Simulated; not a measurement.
# Co: single-point calculation (part 1 of 2)

- system: Co (P2₁/m, 8 atoms in the cell)
- method: DFT PBE, scalar-relativistic, plane waves, PAW, PAW set soft_1, spin-polarised

The structure derives from a Materials Project entry. Figures and captions count atoms from 1; the log counts them from 0 in places.

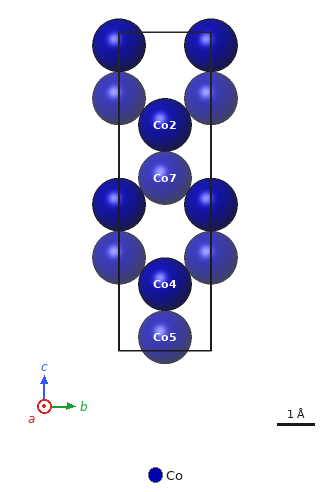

The input geometry (spheres-only view of the cell of the calculation, set on other vectors, along the a axis; atoms are numbered from 1 in the order of the input).

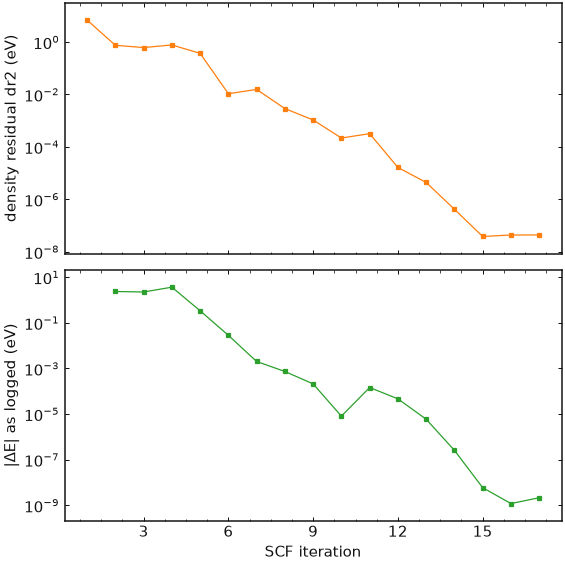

Convergence of the self-consistent field: density residual dr2 and size of the energy change against the SCF iteration. The residual falls almost steadily, with no more than small rises.

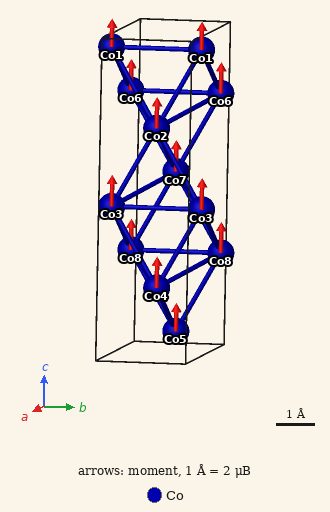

Magnetic moments of the sites as red arrows (ball-and-stick view of the cell of the calculation, set on other vectors, seen slightly off an axis; atoms are numbered from 1 in the order of the input); small moments hardly show. The run is collinear, so the axis drawn is arbitrary. Site moments: Co3, Co7 (1.70 μB); Co4, Co6 (1.68 μB); Co2, Co8 (1.67 μB); Co1, Co5 (1.52 μB). They are counted near the atoms and needn't add up to the moment of the cell.

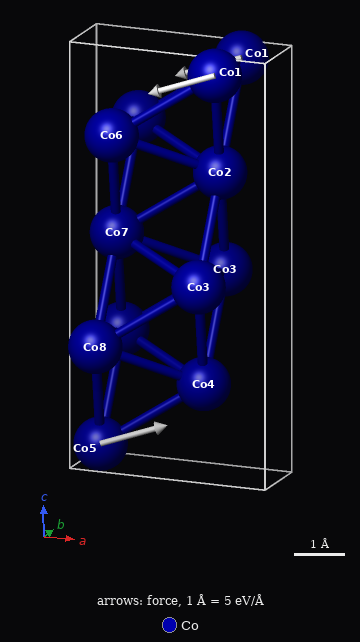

Forces on the atoms as white arrows (ball-and-stick view of the cell of the calculation, set on other vectors, seen slightly off an axis; atoms are numbered from 1 in the order of the input); the smallest are left out. The largest act on Co1, Co5 (7.20 eV/Å). The geometry is not a stationary point of this energy.

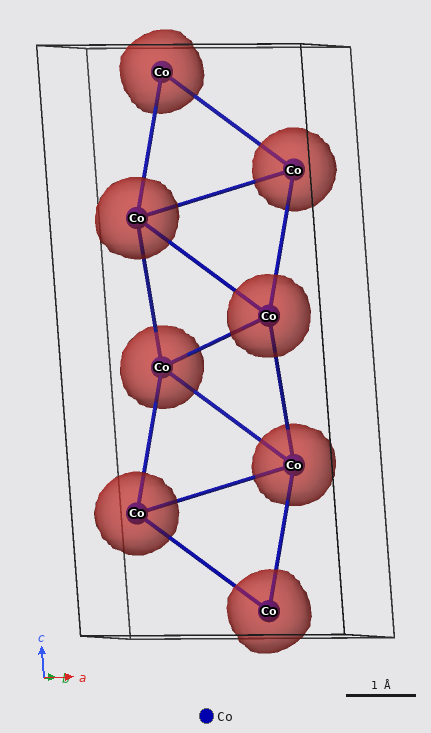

Isosurface of the spin density (up minus down) at +0.4 e/Å³ (red), seen at an oblique angle. Sticks mark near contacts. The outline is the cell set on symmetry axes. The cell of the calculation (8 atoms) carries 12.7 μB net. In a PAW calculation such maps are meaningful between the atoms, not at the nuclei.

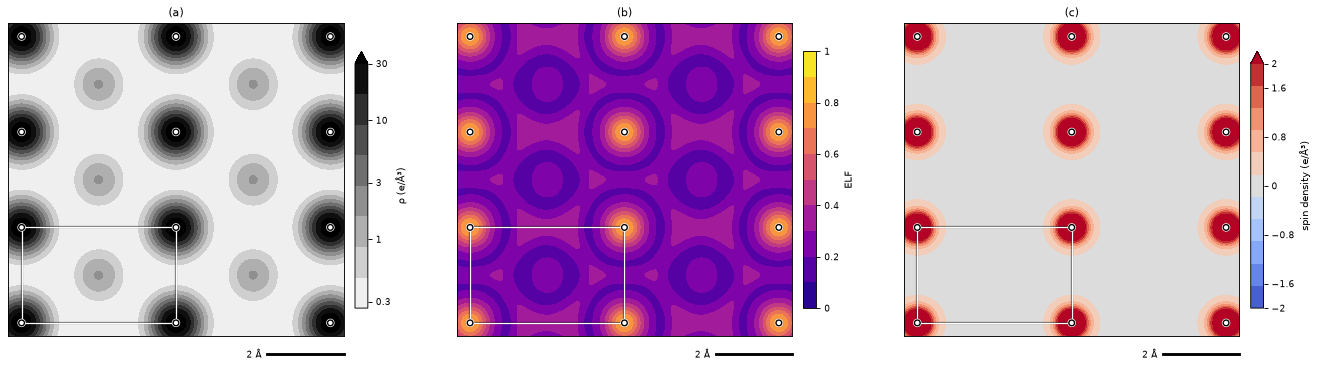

(a) valence pseudo-density; (b) electron localisation function; (c) spin density (up minus down) on the (001) plane of the conventional cell. Circles mark the nuclei in the plane (Co). Atoms in the plane: Co. Away from the nuclei the density in this plane falls to 0.26 e/Å³ at its lowest. The strong features right at Co lie inside the PAW spheres (semicore, d or f shells) and say nothing about bonding. The cell of the calculation (8 atoms) carries 12.7 μB net.

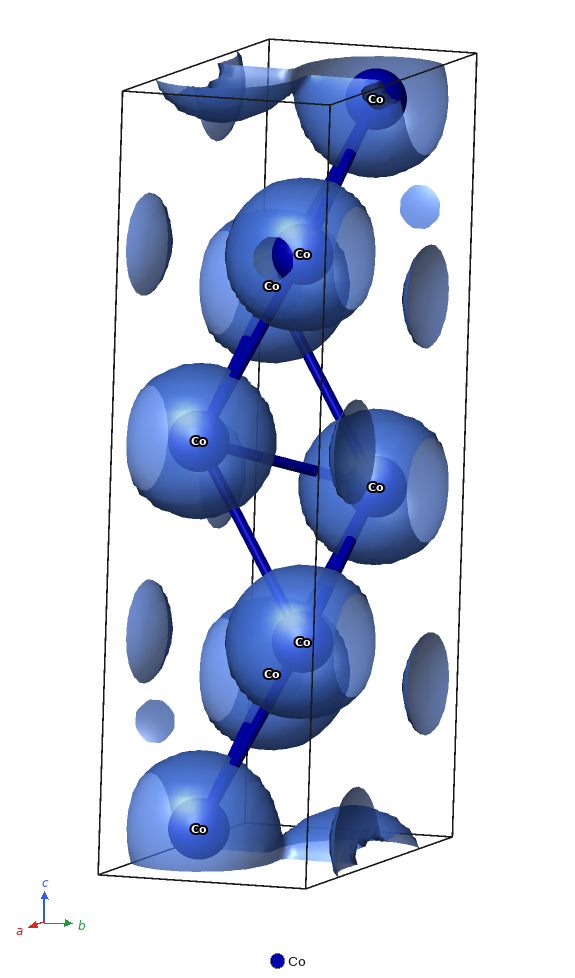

Isosurface of the valence charge density (pseudo) at 0.8 e/Å³ (blue), seen slightly off an axis. Sticks mark near contacts. The outline is the cell set on symmetry axes. At this value the density is joined into chains; it holds about 85 % of the electrons treated as valence (semicore included). On the grid the lowest density along these lines, outside the cores, is 0.91 e/Å³ (Co–Co, 1.97 Å).

The input that produced these results follows, with the program's output.

**Input**
```yaml
crystal:
  lattice:
    - [1.2466417076, -2.1592467764, 0.0]
    - [0.0, 0.0, -4.0323930211]
    - [7.4798502455, 4.3184935527, -0.6720655035]
  atoms:
    - { symbol: Co, position: [1.0, 0.7430555556, 0.0416666667], spin: 1.86 }
    - { symbol: Co, position: [0.5, 0.7013888889, 0.2916666667], spin: 1.86 }
    - { symbol: Co, position: [1.0, 0.6597222222, 0.5416666667], spin: 1.86 }
    - { symbol: Co, position: [0.5, 0.6180555556, 0.7916666667], spin: 1.86 }
    - { symbol: Co, position: [0.5, 0.0902777778, 0.9583333333], spin: 1.86 }
    - { symbol: Co, position: [0.0, 0.2152777778, 0.2083333333], spin: 1.86 }
    - { symbol: Co, position: [0.5, 0.1736111111, 0.4583333333], spin: 1.86 }
    - { symbol: Co, position: [0.0, 0.1319444444, 0.7083333333], spin: 1.86 }
basis:
  ecutwfc: 520.0
kpoints:
  mp_grid: { grid: [17, 11, 5] }
hamiltonian:
  xc: pbe
  pseudopotentials: { kind: paw, paw: { folder: soft_1 } }
scf:
  occupations: { method: gaussian, width: 0.15 }
output:
  forces: true
  stress: true
  eigenvalues: true
  populations: true
  write_density: true
  write_potential: true
  elf: true
  volumetric_format: npy
magnetization:
  spin_polarized: true
```

Launch command:
```bash
dft run input.yaml --threads 4 --pin off --max-ram 8192MiB --backend cpu --events-out ev --progress --plain --runs-dir out
```

**The program's output**
```
Engine: dft, aarch64-unknown-linux-gnu
Pseudopotentials: kind: paw
Pseudopotential: Co, paw, valence charge 17, recommended cutoff 420 eV (normal), [file]
Functional definition: PBE
  parameter kappa = 0.804
  parameter beta = 0.06672455060314922
  exchange = pbe_x(kappa = kappa, mu = beta*pi^2/3)
  correlation = pbe_c(beta = beta)
Crystal: 8 atoms, lattice volume = 86.835 Å³
Basis set: ecut = 520 eV, 2341 PW (Γ), exchange–correlation on 40×60×144 points (8 copies of the dense FFT grid, shifted against one another)
Bands: 91, of which v1, the nominal top of the filled ones, is band 68 counted from 1 (67 counted from 0)
Symmetry: 4 space group operations
Space group: P21/m (ITA 11), of the structure as read, at distance tolerance 4.4e-5 Å
Magnetic group: BNS 11.50 (UNI 57), of the structure as read, at distance tolerance 4.4e-5 Å
k-points: 252 of 935
Non-local potential: Co, projectors of the file, l = 0: 3, l = 1: 2, l = 2: 3, l = 3: 1
PAW form: soft (Blöchl's): semilocal exchange-correlation on the pseudo side does not see the compensation charge
PAW one-centre angular grid: Co, 590 points (default); XC on 64 Gauss nodes
Initial density: superposition of atomic densities (chi_scale 0.1, normalization cell)
Starting moments: Σ|m| = 14.88 μB on 8 of 8 sites
Initial wavefunctions: pseudopotential atomic-orbital guess
Functional: x = pbe(κ = 0.804, μ = 0.2195149727645171), c = pbe(β = 0.06672455060314922)
```

The PBE single point behind this (8 atoms in its input) took 5.9 min on 4 threads of Arm Neoverse N1, with a peak memory of 3.4 GiB. The host was shared, so the time is rough. The program was a development build.
